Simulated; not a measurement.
# G0W0 on several functionals: AgBr (Bromargyrite)

How much of the starting functional survives in the G0W0 gap of AgBr (Bromargyrite)?

Method: G0W0 on several functionals, plane waves, PAW.

In doubt: one-shot GW on d or f shells is unsure, so the values of those runs are not to be relied on; masses and optical values from hybrid runs of this build are listed as unsure (steps 3, 4), which bears on the screening that GW takes from such a start.

## (1) Set-up

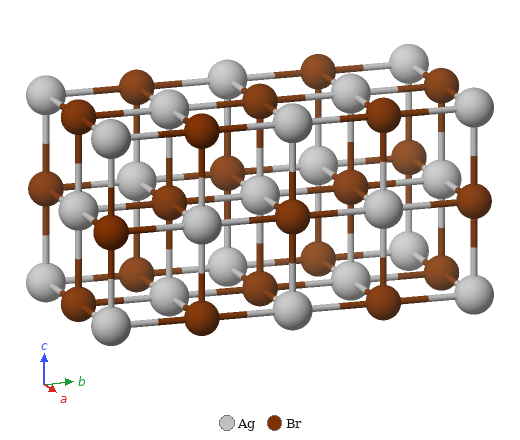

Start, viewed slightly off an axis; silver light grey, bromine brown. 1×2×1 cells are drawn. This picture shows the conventional cell, with its axes. Some periodic images of atoms are drawn too.

The cell and positions come from the Crystallography Open Database and are kept as given unless a step says otherwise.

## (2) G0W0 on PBE

Now the one-shot GW correction: screening in the RPA, then the self-energy of the levels asked for. This step takes PAW set soft_1 files.

This step: G0W0 on PBE, plane waves, PAW; PAW set soft_1.

File input.yaml:

```yaml
crystal:
  lattice:
    - [0.0, 2.88725, 2.88725]
    - [2.88725, 0.0, 2.88725]
    - [2.88725, 2.88725, 0.0]
  atoms:
    - { symbol: Ag, position: [0.0, 0.0, 0.0] }
    - { symbol: Br, position: [0.5, 0.5, 0.5] }
kpoints:
  mp_grid: { grid: [4, 4, 4] }
hamiltonian:
  xc: pbe
  pseudopotentials: { kind: paw, paw: { folder: soft_1 } }
scf:
  occupations: { method: fixed }
gw:
  n_empty_bands: 143
  ecut_chi: 120
  qp_bands: [v2, c2]
  qp_kpoints: band_edges
  screening: { model: contour_deformation }
```

Command:

```sh
dft run input.yaml --threads 3 --pin off --max-ram 92160MiB --backend cuda --events-out ev --progress --plain --runs-dir out --devices 1 --max-vram 13GiB
```

Numbers of over 12 decimals in the logs are rounded to 6 here.

Log:

```text
GPUs: using 1 of 1 available (devices: 1).
Engine: dft, x86_64-unknown-linux-gnu
Pseudopotentials: kind: paw
Pseudopotential: Ag, paw, valence charge 19, recommended cutoff 420 eV (normal), soft_1/Ag.paw
Pseudopotential: Br, paw, valence charge 7, recommended cutoff 420 eV (normal), soft_1/Br.paw
Functional definition: PBE
  parameter kappa = 0.804
  parameter beta = 0.066725
  exchange = pbe_x(kappa = kappa, mu = beta*pi^2/3)
  correlation = pbe_c(beta = beta)
device memory: the entry about to start is reckoned to put 0.8 GiB on a device that reports 48.7 GiB free (of which the cap on the GPU budget leaves the run 13.0 GiB)
GPU FFT provider: cuFFT
GPU libraries: cuBLAS 13.8.2, cuFFT 12.4.0, cuSOLVER 12.3.4
Crystal: 2 atoms, lattice volume = 48.137 Å³
Basis set: ecut = 420 eV, 941 PW (Γ)
Bands: 17, of which v1, the nominal top of the filled ones, is band 13 counted from 1 (12 counted from 0)
Symmetry: 48 space group operations
Space group: Fm-3m (ITA 225), of the structure as read, at distance tolerance 3.6e-5 Å
k-points: 8 of 64
Non-local potential: Ag, projectors of the file, l = 0: 3, l = 1: 2, l = 2: 2, l = 3: 1
Non-local potential: Br, projectors of the file, l = 0: 2, l = 1: 2, l = 2: 2
PAW form: soft (Blöchl's): semilocal exchange-correlation on the pseudo side does not see the compensation charge
PAW one-centre angular grid: Ag, 590 points (default); XC on 64 Gauss nodes
PAW one-centre angular grid: Br, 110 points (default); XC on 64 Gauss nodes
Initial density: superposition of atomic densities (chi_scale 0.1, normalization cell, long waves kept (reshape's long-wave potential 0.00 eV rms))
Initial wavefunctions: pseudopotential atomic-orbital guess
GPU buffer pool allocated for 27000 grid points (all kernels)
GPU transforms: local potential and band sums: pruned to the plane-wave sphere, on 27×27×27
Functional: x = pbe(κ = 0.804, μ = 0.219515), c = pbe(β = 0.066725)
SCF iter   1: F=—  HF=-10374.782537 eV  |F-HF|=—  |Δ(HF+E_count)|=         —  Δρ=4.36e-2  dr2=1.15e0  ethr=3.10e-3  ⟨swp⟩=4.1  Hψ=524  notcnv=0  defer=3
preconditioner: auto → none  [insulator: Δε(μ)=0.742 eV  Ē_g=11.025 eV  n_scr=14 (ndim 8)  ℏωp=22.7 eV  f_vac=0.009  ε∞_Penn≈5.2]
SCF iter   2: F=—  HF=-10374.490594 eV  |F-HF|=—  |Δ(HF+E_count)|=   2.92e-1  Δρ=2.65e-2  dr2=2.91e-1  ethr=3.10e-3  ⟨swp⟩=3.2  Hψ=328  notcnv=0  defer=11
SCF iter   3: F=—  HF=-10374.407343 eV  |F-HF|=—  |Δ(HF+E_count)|=   8.33e-2  Δρ=5.10e-3  dr2=4.10e-3  ethr=1.12e-3  ⟨swp⟩=2.1  Hψ=263  notcnv=0  defer=14
SCF iter   4: F=—  HF=-10374.410257 eV  |F-HF|=—  |Δ(HF+E_count)|=   2.91e-3  Δρ=1.72e-3  dr2=1.01e-3  ethr=1.58e-5  ⟨swp⟩=2.9  Hψ=222  notcnv=0  defer=14
SCF iter   5: F=—  HF=-10374.410116 eV  |F-HF|=—  |Δ(HF+E_count)|=   1.41e-4  Δρ=2.92e-4  dr2=5.34e-5  ethr=3.88e-6  ⟨swp⟩=3.0  Hψ=258  notcnv=0  defer=14
SCF iter   6: F=—  HF=-10374.410106 eV  |F-HF|=—  |Δ(HF+E_count)|=   9.98e-6  Δρ=1.53e-4  dr2=1.42e-5  ethr=2.05e-7  ⟨swp⟩=2.1  Hψ=209  notcnv=0
SCF iter   7: F=—  HF=-10374.410102 eV  |F-HF|=—  |Δ(HF+E_count)|=   4.15e-6  Δρ=3.86e-5  dr2=9.33e-7  ethr=5.48e-8  ⟨swp⟩=2.1  Hψ=180  notcnv=0
SCF iter   8: F=-10374.410102 eV  HF=-10374.410102 eV  |F-HF|=1.83e-8  |Δ(HF+E_count)|=   2.72e-7  Δρ=6.06e-6  dr2=1.96e-8  ethr=3.85e-10  ⟨swp⟩=5.1  Hψ=523  notcnv=0
SCF 1 converged in 8 iterations: F = -10374.410102 eV  dr2 = 1.96e-8
  greatest PAW one-centre occupation: 1.001 electrons in one spin orbital (limit 2), on the Ag atom at site 0 (counted from 0), in its partial waves of l = 0
device memory: the entry about to start is reckoned to put 1.2 GiB on a device that reports 53.2 GiB free (of which the cap on the GPU budget leaves the run 13.0 GiB)
NSCF: frozen V_eff on 8 k-points
the band table was solved once the SCF had ended and its energy, with any forces and stress, was formed, with the checks that follow a solve (722 applications of the Hamiltonian). They found nothing against the state; the energy, forces and stress were not computed again (output.eigenvalues in the input reference)
device memory: the entry about to start is reckoned to put 2.4 GiB on a device that reports 53.2 GiB free (of which the cap on the GPU budget leaves the run 13.0 GiB)
NSCF: frozen V_eff on 8 k-points
G₀W₀ screening: q 1/8
[... further progress lines ...]
device memory: the entry about to start is reckoned to put 0.3 GiB on a device that reports 54.3 GiB free (of which the cap on the GPU budget leaves the run 13.0 GiB)
NSCF: frozen V_eff on 1 k-points
SCF converged after 8 iterations
Free energy (F): -10374.410102 eV
Harris-Foulkes:  -10374.410102 eV  (|F-HF|=1.83e-8)
Internal energy: -10374.410102 eV  (E = F + TS)
E sigma→0 (E₀):  -10374.410102 eV
Fermi energy:    7.895365 eV
--- Per-component energies (eV) ---
  E_band       = -367.976529
  E_kinetic    = 600.532174
  E_local      = -3221.662880  (includes V_loc(G=0)·N_el)
  E_nonlocal   = 85.708767
  E_hartree    = 1492.397414
  E_xc         = -354.179144
  E_vxc        = -307.801339  (∫ρ·V_xc dr)
  E_paw        = -6272.005539  (= ΣΔE_a)
  E_vpaw       = -509.537666  (= ΣTr[D̂ρ^β])
  E_aug_tail   = 0.000363  (compensation charges beyond the density's cutoff)
  E_ewald      = -2705.201259
  E_smearing   = -0.000000  (= −TS)
  E_closure    = 0.000000  (closes the sum)
  Σ components = -10374.410102   (vs F -10374.410102, Δ=0.00e0)
--- Band table (eV; the first three rows and the last of 8) ---
  k-point 0: bands = [... 9 lower, 5.1626, 6.0310, 6.0310, 6.0310, 8.5655, 17.8173, 17.8173, 17.8173]
  k-point 1: bands = [... 9 lower, 5.3050, 5.6349, 7.1528, 7.1528, 10.7507, 15.0484, 16.1293, 16.1293]
  k-point 2: bands = [... 9 lower, 5.4551, 5.7901, 7.8954, 7.8954, 11.6754, 14.3813, 14.6883, 14.6883]
  k-point 7: bands = [... 9 lower, 5.5624, 5.6582, 5.6582, 6.4076, 11.6511, 15.0285, 15.5660, 15.5660]
--- G₀W₀: contour deformation, 8 samples at zero and on the imaginary axis and 3 off it, 64 q-points, 143 empty bands' worth ---
  eigenvalues of the whole cell's RPA ε∞ on this k-mesh (on a slab, of 1 + 4πα/V) = 6.6732, 6.6732, 6.6732; static W/v taken at q = 0 is 0.149853
  bands read: the sum over 156 bands ends inside a degenerate multiplet in 2 slots, whose members it reads at an even weight; the widest, k=3: bands 156 to 157 (counted from 1) at 1/2 each
  gw.qp_kpoints: band_edges: 6 of 8 stored k-points solved, in 1 pass; an edge of the gap read off the rows below is read off those points alone
    valence top: of the k-points left out ik 7 came nearest to being solved in a further pass, in band 13 (counted from 1, as in the quasiparticle table): it holds the edge there only if its correction is more favourable than any solved in that band by at least 1.488 eV; those differ by 0.185 eV
    conduction bottom: of the k-points left out ik 3 came nearest to being solved in a further pass, in band 14 (counted from 1, as in the quasiparticle table): it holds the edge there only if its correction is more favourable than any solved in that band by at least 2.446 eV; those differ by 0.312 eV
    ik  band        ε_KS         Σx   Σc(E_QP)       V_xc       Z   E_QP_lin       E_QP  E_QP is
     0    12      6.0310   -19.7639     2.7404   -16.1937  0.7474     5.1842     5.2012  root
     0    13      6.0310   -19.7639     2.7404   -16.1937  0.7474     5.1842     5.2012  root
     0    14      8.5655    -8.4430    -3.9140   -12.5826  0.8026     8.7916     8.7911  root
     0    15     17.8173    -7.9087    -4.5761   -12.8013  0.7730    18.1364    18.1338  root
     1    12      7.1528   -26.3731     3.4792   -22.0823  0.7537     6.3274     6.3413  root
     1    13      7.1528   -26.3731     3.4792   -22.0823  0.7537     6.3274     6.3413  root
     1    14     10.7507    -9.4356    -3.9840   -13.6949  0.7916    11.0271    11.0261  root
     1    15     15.0484    -6.9107    -4.7378   -11.9056  0.7753    15.3067    15.3055  root
     2    12      7.8954   -28.2990     3.5196   -24.0137  0.7605     7.1189     7.1297  root
     2    13      7.8954   -28.2990     3.5196   -24.0137  0.7605     7.1189     7.1297  root
     2    14     11.6754    -5.8272    -3.9716    -9.8948  0.8063    11.7715    11.7713  root
     2    15     14.3813   -10.1348    -5.6010   -16.2318  0.7143    14.8832    14.8772  root
     4    12      6.6473   -29.2354     4.1937   -24.1738  0.7432     5.7610     5.7793  root
     4    13      6.8385   -27.4989     3.8299   -22.8194  0.7480     5.9722     5.9890  root
     4    14     11.2995    -8.4934    -4.3814   -13.2238  0.7872    11.6505    11.6486  root
     4    15     14.1377    -7.5188    -4.3217   -12.0646  0.7830    14.3626    14.3618  root
     5    12      6.0570   -29.4780     4.4501   -24.1091  0.7362     5.1158     5.1381  root
     5    13      7.7997   -28.2157     3.5444   -23.8964  0.7597     7.0136     7.0249  root
     5    14     12.8212   -10.2543    -4.5415   -15.2035  0.7669    13.2325    13.2289  root
     5    15     13.0997    -6.5200    -4.4654   -11.2208  0.7842    13.3360    13.3351  root
     6    12      5.5549   -35.3165     5.7646   -28.5441  0.7200     4.5174     4.5472  root
     6    13      5.6457   -35.4782     5.8236   -28.7043  0.7126     4.6661     4.6954  root
     6    14      9.5228    -7.7801    -4.2061   -12.2809  0.7989     9.8185     9.8175  root
     6    15     14.9788    -8.6624    -3.8905   -12.7398  0.7938    15.1663    15.1658  root
```

Run time: 6.7 s. Hardware: 1 × NVIDIA H100 80GB HBM3 (shared by 6 runs) with 3 threads of AMD EPYC 7R13 (Zen 3), shared host; peak memory 1.1 GiB.

In the SCF lines HF is the Harris–Foulkes energy and dr2 the Hartree energy of the density residual, in eV; the loop may stop once dr2 is under the threshold and the program's other checks hold. Hψ counts applications of the Hamiltonian.

This step gave:

```
bands summed                                 : 156
RPA ε∞ on this mesh (eigenvalues)            : 6.673, 6.673, 6.673
plane waves in the screening matrix          : 137
q-points in the mesh                         : 64
G0W0 gap on the mesh                         : 1.661 eV
k of the valence top                         : 0, 0, -0.5
k of the conduction bottom                   : 0, 0, 0
starting gap on the mesh                     : 0.6701 eV
Z at the valence top                         : 0.7605
Z at the conduction bottom                   : 0.8026
least direct G0W0 gap on the computed points : 3.590 eV
```

The gap on the mesh goes from 0.67 eV to 1.66 eV, a correction of +0.99 eV. Between the two edge states, bare exchange in place of the xc potential would open the gap by 8.42 eV, and correlation takes back 7.43 eV.

## (3) G0W0 on HSE06

One-shot GW remembers its start. Another functional's orbitals and levels show by how much.

This step: G0W0 on HSE06, plane waves, PAW; PAW set soft_1.

Changes to input.yaml since step 2:

```diff
@@ -11,3 +11,3 @@
 hamiltonian:
-  xc: pbe
+  xc: hse06
   pseudopotentials: { kind: paw, paw: { folder: soft_1 } }
```

Log:

```text
GPUs: using 1 of 1 available (devices: 1).
[...]
davidson cushion auto → on  (no smearing: the cushion is to keep the highest requested band from converging to the state above it; pin scf.eigensolver.cushion to override)
[...]
GPU FFT provider: cuFFT
GPU libraries: cuBLAS 13.8.2, cuFFT 12.4.0, cuSOLVER 12.3.4
Crystal: 2 atoms, lattice volume = 48.137 Å³
Basis set: ecut = 420 eV, 941 PW (Γ)
Bands: 17, of which v1, the nominal top of the filled ones, is band 13 counted from 1 (12 counted from 0)
[... 1 set-up line as in the run before ...]
[...]
k-points: 8 of 64
[...]
GPU buffer pool allocated for 27000 grid points (all kernels)
[...]
SCF iter   1: F=—  HF=-10374.766887 eV  |F-HF|=—  |Δ(HF+E_count)|=         —  Δρ=4.36e-2  dr2=1.17e0  ethr=1.00e-1  ⟨swp⟩=6.0  Hψ=422  notcnv=0
[...]
SCF iter   5: F=-10374.407172 eV  HF=-10374.407190 eV  |F-HF|=1.80e-5  |Δ(HF+E_count)|=   5.17e-5  Δρ=2.59e-4  dr2=3.41e-5  ethr=2.48e-6  ⟨swp⟩=3.0  Hψ=350  notcnv=0
SCF 1 stopped early in 5 iterations: F = -10374.407172 eV  dr2 = 3.41e-5
[...]
GPU FFT provider: cuFFT
GPU libraries: cuBLAS 13.8.2, cuFFT 12.4.0, cuSOLVER 12.3.4
[...]
GPU buffer pool allocated for 27000 grid points (all kernels)
[...]
Free energy (F): -10379.798099 eV
Frozen-core exchange: fock
[...]
Internal energy: -10379.798099 eV  (E = F + TS)
E sigma→0 (E₀):  -10379.798099 eV
Fermi energy:    6.982273 eV
[...]
--- Band table (eV; the first three rows and the last of 8) ---
  k-point 0: bands = [... 9 lower, 3.7104, 5.2192, 5.2192, 5.2192, 9.0125, 18.2990]
  k-point 1: bands = [... 9 lower, 3.8490, 4.4328, 6.2346, 6.2346, 11.1927, 15.5908]
  k-point 2: bands = [... 9 lower, 3.9971, 4.4867, 6.9823, 6.9823, 12.0018, 15.2016]
  k-point 7: bands = [... 9 lower, 4.0987, 4.3936, 4.3936, 5.4059, 12.2056, 15.6283]
  guard bands above this table: 2 of the run's 17 bands. The solve was not asked for them (output.publish_guard_bands: true or output.eigenvalues: true publishes all)
[...]
0    12      5.2192   -19.7884     2.3780   -17.0010  0.7879     4.8075     4.8098  root
     0    13      5.2192   -19.7884     2.3780   -17.0010  0.7879     4.8075     4.8098  root
     0    14      9.0125    -8.0416    -3.8322   -12.0042  0.8336     9.1430     9.1428  root
     0    15     18.2990    -7.5652    -4.2343   -11.9924  0.8045    18.4925    18.4919  root
     1    12      6.2346   -25.1815     2.8702   -22.0352  0.7935     5.9577     5.9585  root
     1    13      6.2346   -25.1815     2.8702   -22.0352  0.7935     5.9577     5.9585  root
     1    14     11.1927    -8.7153    -3.8786   -12.7667  0.8253    11.3657    11.3654  root
     1    15     15.5908    -6.6585    -4.3819   -11.1390  0.8043    15.6896    15.6894  root
[...]
6    12      4.2708   -19.0388     2.5637   -16.0406  0.7781     3.8332     3.8363  root
     6    13      4.2708   -19.0388     2.5637   -16.0406  0.7781     3.8332     3.8363  root
     6    14     10.0486    -7.4270    -4.0526   -11.6385  0.8303    10.2077    10.2075  root
     6    15     15.2611    -8.0507    -3.6784   -11.8967  0.8267    15.4291    15.4287  root
```

The job ended after 20 s (1 × NVIDIA H100 80GB HBM3 (shared by 6 runs) with 3 threads; peak memory 1.2 GiB; 24 s of CPU time).

This step gave:

```yaml
bands_summed: 156
rpa_eps_infinity_on_this_mesh_eigenvalues: 4.637, 4.637, 4.637
plane_waves_in_the_screening_matrix: 137
q_points_in_the_mesh: 64
g0w0_gap_on_the_mesh: 2.370 eV
k_of_the_valence_top: 0, 0, -0.5
k_of_the_conduction_bottom: 0, 0, 0
starting_gap_on_the_mesh: 2.030 eV
z_at_the_valence_top: 0.7982
z_at_the_conduction_bottom: 0.8336
least_direct_g0w0_gap_on_the_computed_points: 4.333 eV
```

Against the run with 4×4×4 mesh, 143 empty bands, screening to 120 eV, PAW set soft_1 files on PBE, the gap moves by +0.71 eV, while the start moved by +1.36 eV.

## (4) G0W0 on PBE0

This step: G0W0 on PBE0, plane waves, PAW; PAW set soft_1.

Changes to input.yaml since step 3:

```diff
@@ -11,3 +11,3 @@
 hamiltonian:
-  xc: hse06
+  xc: pbe0
   pseudopotentials: { kind: paw, paw: { folder: soft_1 } }
```

Log:

```text
GPUs: using 1 of 1 available (devices: 1).
[...]
GPU FFT provider: cuFFT
GPU libraries: cuBLAS 13.8.2, cuFFT 12.4.0, cuSOLVER 12.3.4
Crystal: 2 atoms, lattice volume = 48.137 Å³
Basis set: ecut = 420 eV, 941 PW (Γ)
Bands: 17, of which v1, the nominal top of the filled ones, is band 13 counted from 1 (12 counted from 0)
[... 1 set-up line as in the run before ...]
[...]
k-points: 8 of 64
[...]
1    14     11.5260    -8.6853    -3.7836   -12.4033  0.8368    11.4604    11.4604  root
     1    15     15.9517    -6.6572    -4.2442   -10.7726  0.8202    15.8231    15.8228  root
[...]
6    12      3.8744   -19.0341     2.4170   -16.4279  0.7946     3.6848     3.6852  root
     6    13      3.8744   -19.0341     2.4170   -16.4279  0.7946     3.6848     3.6852  root
     6    14     10.3896    -7.4154    -3.9614   -11.2894  0.8411    10.3022    10.3022  root
     6    15     15.6076    -8.0427    -3.5663   -11.5364  0.8382    15.5350    15.5349  root
[key lines of the parts left out:]
Free energy (F): -10379.102360 eV
Fermi energy:    6.606473 eV
```

It took 26 s on 1 × NVIDIA H100 80GB HBM3 (shared by 6 runs) with 3 threads; peak memory 1.1 GiB; 27 s of CPU time.

This step gave:

```
bands summed                                 : 156
RPA ε∞ on this mesh (eigenvalues)            : 4.266, 4.266, 4.266
plane waves in the screening matrix          : 137
G0W0 gap on the mesh                         : 2.588 eV
k of the valence top                         : 0, 0, -0.5
k of the conduction bottom                   : 0, 0, 0
starting gap on the mesh                     : 2.711 eV
least direct G0W0 gap on the computed points : 4.554 eV
```

Against the run with 4×4×4 mesh, 143 empty bands, screening to 120 eV, PAW set soft_1 files on HSE06, the gap moves by +0.22 eV, while the start moved by +0.68 eV.

## (5) Side by side

All on the 4×4×4 mesh with 143 empty bands and screening to 120 eV. Times are wall times on 1 × NVIDIA H100 80GB HBM3 (shared by 6 runs) with 3 threads of AMD EPYC 7R13 (Zen 3), shared host, good to a factor of about two.

| start | starting gap (eV) | shift (eV) | G0W0 gap (eV) | RPA ε∞ (harmonic mean) | Z (valence, conduction) | time |
| --- | --- | --- | --- | --- | --- | --- |
| PBE | 0.67 | +0.99 | 1.66 | 6.67 | 0.76, 0.80 | 6.7 s |
| HSE06 | 2.03 | +0.34 | 2.37 | 4.64 | 0.80, 0.83 | 20 s |
| PBE0 | 2.71 | −0.12 | 2.59 | 4.27 | 0.81, 0.84 | 26 s |

How the two edges are built up, in eV (the quasiparticle level is the starting level plus Σx plus Σc less Vxc):

| run | edge | start | Σx | Σc | Vxc | Z | QP |
| --- | --- | --- | --- | --- | --- | --- | --- |
| PBE | valence top | 7.90 | -28.30 | 3.52 | -24.01 | 0.76 | 7.13 |
| PBE | conduction bottom | 8.57 | -8.44 | -3.91 | -12.58 | 0.80 | 8.79 |
| HSE06 | valence top | 6.98 | -27.27 | 2.96 | -24.10 | 0.80 | 6.77 |
| HSE06 | conduction bottom | 9.01 | -8.04 | -3.83 | -12.00 | 0.83 | 9.14 |
| PBE0 | valence top | 6.61 | -27.23 | 2.84 | -24.43 | 0.81 | 6.64 |
| PBE0 | conduction bottom | 9.32 | -8.04 | -3.75 | -11.70 | 0.84 | 9.23 |

For a hybrid start, Vxc holds its share of exact exchange.

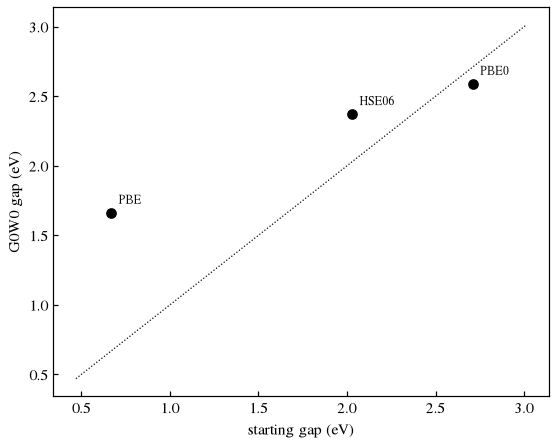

G0W0 gap against starting gap; on the dotted line the correction would vanish.

## (6) What came out

```yaml
g0w0_pbe: 1.66 eV (start 0.67 eV)
g0w0_hse06: 2.37 eV (start 2.03 eV)
g0w0_pbe0: 2.59 eV (start 2.71 eV)
known_limits: not at the basis limit; d shell near the gap, gap tends to lie low; no spin-orbit coupling; coarse k mesh
```

**Reading.** The starting gaps span 2.04 eV and the G0W0 gaps 0.93 eV. Between PBE and PBE0, 0.93 eV of the 2.04 eV survives, 45 %. PBE0 screens less than PBE (ε∞ 4.27 against 6.67). Of the 0.93 eV by which its G0W0 gap is higher, the correlation part gives +0.84 eV, and exchange with the one-particle terms, which follow the orbitals, +0.08 eV. On PBE0 the correction is negative: that start lies above its own G0W0 value. The smallest correction, −0.12 eV, is on PBE0, the start nearest to reproducing itself. Bands and cutoff are finite, so the gap is not at the basis limit. The miss can reach some tenths of an eV and take either sign; the mesh is an error of its own. The 4×4×4 mesh is coarse for this cell (its supercell is 16 Å along the shortest edge). The RPA ε∞ on it, from the PBE start, is 6.67; such meshes misread the long-range screening, most where the gap is narrow. A d shell, filled or nearly so, lies near the gap. One-shot GW converges very slowly in bands there, not always from below, and on a semilocal start the gap tends to come out low; starts rich in exact exchange can overshoot instead. The many-body steps are scalar-relativistic: spin-orbit coupling is not in them.

[Paths, hosts, dates, memory and timing lines, banners, echoed tables and standing remarks are left out of the program output.]

[Logs are printed without paths, hosts, clocks, repeated set-up lines and the standing remarks that a program may print on its own settings, such as how far it seeks lower states.]

[Runs of the session that timed out or met a known fault of the program may be left out.]

[Cells called generated may have been cut or substituted from an entry of the Crystallography Open Database or the Materials Project.]

[Hosts, paths, dates, database ids (printed as entryN), source tags and the programs' standing remarks are cut or masked in the printed files.]
